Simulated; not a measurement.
# Band structure of SiO₂

SiO₂, tetragonal, space group I4̄2d (No. 122), with a = 4.748 Å and c = 7.488 Å. These bands were calculated with the HSE06 functional (a plane-wave cutoff of 420 eV and 4 × 4 × 4 k-points). Dots are the computed points. Zero is the top of the valence band.

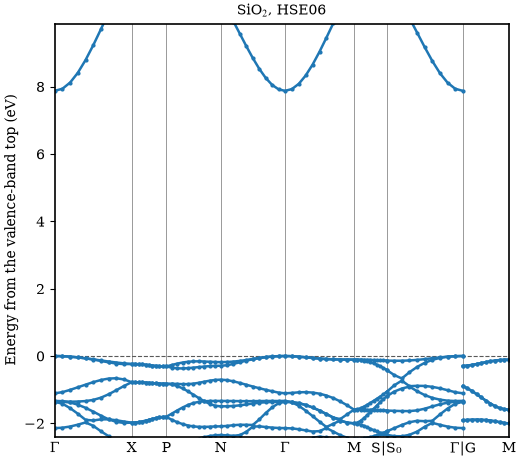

**Where on the path is the highest filled state?** At Γ.

**Where is the bottom of the conduction band?** At Γ.

**Is the gap on this path direct, and how large is it?** Direct, 7.87 eV.

Cost of the run (SCF and bands, HSE06, SiO2, 6 atoms, k-mesh 4×4×4, cutoff 420 eV): 93 s of wall time on 1 × NVIDIA H100 80GB HBM3 (shared by up to 6 runs) with 3 threads of AMD EPYC 7R13 (Zen 3), shared host.
